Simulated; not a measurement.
**BH₃Br (doublet): trial inputs and their diagnosis at distance B1–H4 along a hydrogen transfer = 1.542 Å**

2 inputs are run for BH₃Br (doublet) as typed; the log has to tell whether the result can be used and what must change.

The runs use an electronic-structure code, Gaussian basis; the settings change from run to run.

### Step 1. The geometry

The geometry derives from fragments relaxed apart (PBE0/def2-TZVP) and kept rigid, so it is no stationary point. A hydrogen atom is moved between rigid fragments. No spin-orbit coupling is included. The filled d shell of Br counts as core when cores are frozen.

5 atoms, charge 0, spin multiplicity 2.

Atoms are counted from 1 here; the program's logs count them from 0.

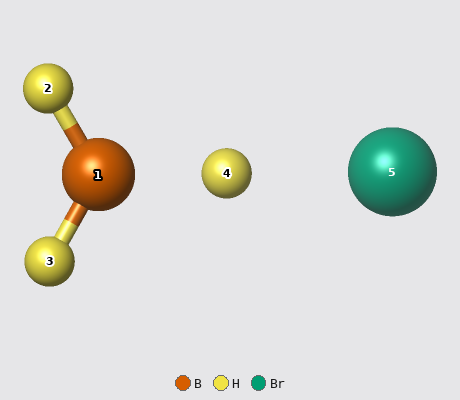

The structure; boron orange, hydrogen yellow, bromine teal; atoms are numbered from 1 in the order of the file.

### Step 2. Try 1

Input file in.yaml:

```yaml
crystal:
  periodic: [false, false, false]
  atoms:
    - {symbol: B, position_ang: [-3.018725, 0.000000, 0.000000]}
    - {symbol: H, position_ang: [-3.615459, 1.033571, 0.000000]}
    - {symbol: H, position_ang: [-3.615459, -1.033571, 0.000000]}
    - {symbol: H, position_ang: [-1.476725, 0.000000, 0.000000]}
    - {symbol: Br, position_ang: [0.518275, 0.000000, 0.000000]}
basis:
  gaussian: {orbitals: cc-pVDZ}
magnetization: {spin_polarized: false, initial_magnetization: 1}
correlation: {method: afqmc, electrons: outside_noble_gas, diis_vectors: 4}
output: {forces: true}
```

Run with:

```
> dft run in.yaml --threads 1 --pin off --events-out ev --progress --plain --max-ram 2393MiB
```

The log of the run:

```text
Error: YAML parse error: error: line 12 column 23: unknown variant `afqmc`, expected one of mp2, rpa, ccsd, ccsd_t, bccd, bccd_t, ccsdt, ccsdt_q, ccsdt_q_b, ccsdtq, fci, sc_nevpt2, fic_nevpt4_sd, fic_mrcisd_q, fic_mrcisd_q_relaxed
  --> <input>:12:23
   |
10 |   gaussian: {orbitals: cc-pVDZ}
11 | magnetization: {spin_polarized: false, initial_magnetization: 1}
12 | correlation: {method: afqmc, electrons: outside_noble_gas, diis_vectors: 4}
   |                       ^ unknown variant `afqmc`, expected one of mp2, rpa, ccsd, ccsd_t, bccd, bccd_t, ccsdt, ccsdt_q, ccsdt_q_b, ccsdtq, fci, sc_nevpt2, fic_nevpt4_sd, fic_mrcisd_q, fic_mrcisd_q_relaxed
13 | output: {forces: true}
   |
```

Run time: 0.03 s. Hardware: 1 thread of Intel Xeon 6975P-C, shared host.

What is wrong: The run was refused. The method's name isn't one that the program knows. Fix: name one from the list in the message.

### Step 3. Try 2

Input file in.yaml:

```yaml
crystal:
  periodic: [false, false, false]
  atoms:
    - {symbol: B, position_ang: [-3.018725, 0.000000, 0.000000]}
    - {symbol: H, position_ang: [-3.615459, 1.033571, 0.000000]}
    - {symbol: H, position_ang: [-3.615459, -1.033571, 0.000000]}
    - {symbol: H, position_ang: [-1.476725, 0.000000, 0.000000]}
    - {symbol: Br, position_ang: [0.518275, 0.000000, 0.000000]}
basis:
  gaussian: {orbitals: cc-pVDZ}
magnetization: {spin_polarized: true, initial_magnetization: 5}
correlation: {method: ccsd_t, electrons: outside_noble_gas, diis_vectors: 1}
accuracy: high
```

The command is unchanged.

The log of the run, shortened:

```text
Functional definition: HF
  name "HF"
  cite "Fock, Z. Phys. 61, 126 (1930) doi:10.1007/BF01340294"
  parent pbe
[...]
1114 factors; integrals over basis functions are off by at most 4.7e-9 eV
[...]
mean field -70702.61806595 eV, -2598.2732899678 hartree, gradient 2.6e-8 eV, S^2 8.765408; 31 other end points of the search recorded, 0 dependent functions left out
determinant -70702.61806595 eV, -2598.2732899678 hartree, with singles and doubles -70708.27257902 eV, -2598.4810894906 hartree
determinant -70702.60122919 eV, -2598.2726712285 hartree, with singles and doubles -70708.25190690 eV, -2598.4803298041 hartree
determinant -70702.58674812 eV, -2598.2721390588 hartree, with singles and doubles -70708.31878219 eV, -2598.4827874257 hartree
determinant -70702.56550979 eV, -2598.2713585645 hartree, with singles and doubles -70708.29963682 eV, -2598.4820838462 hartree
[...]
determinant -70702.60122919 eV, -2598.2726712285 hartree, with singles and doubles -70708.27484093 eV, -2598.4811726142 hartree
determinant -70702.58674812 eV, -2598.2721390588 hartree, with singles and doubles -70708.31951277 eV, -2598.4828142738 hartree
determinant -70702.56550979 eV, -2598.2713585645 hartree, with singles and doubles -70708.30015059 eV, -2598.4821027269 hartree
15 core orbitals not correlated: weight in the atoms' cores, before any rotation towards them, 1.000 or more for the frozen orbitals, at most 0.000 for the correlated occupied ones
reference -70702.58674812 eV, -2598.2721390588 hartree; 9, 4 occupied and 32, 37 virtual orbitals, 1114 factors
second order -4.65824190 eV of doubles, -0.00000000 eV of singles
cycle   1  -5.73276617 eV  change   -1.5e-6 eV  update   1.2e-6
[...]
cycle  15  -5.73276609 eV  change  -2.3e-10 eV  update   1.2e-9
perturbative correction -0.12691462 eV, -0.0046640263 hartree
Total energy: -70708.44642882 eV, -2598.4874783529 hartree
```

Run time: 42 s. Hardware: 1 thread of Intel Xeon 6975P-C, shared host.

**Diagnosis.** The run converged, which proves nothing about the input. Far too many unpaired electrons are asked for. Its energy belongs to the state of multiplicity 6, not to the doublet that was meant. To mend it, set initial_magnetization to that of the wanted state.

### Step 4. How the runs ended

| try | level | ended | cause | time |
| --- | --- | --- | --- | --- |
| 1 | 'afqmc'/cc-pVDZ | refused | the method's name isn't one that the program knows | 0.03 s |
| 2 | CCSD(T) on UHF/cc-pVDZ | converged | far too many unpaired electrons are asked for | 42 s |

1 refused, 1 converged. The input that converges on a wrong geometry or spin is the dangerous one: no error points at it, so geometry and ⟨S²⟩ have to be checked.
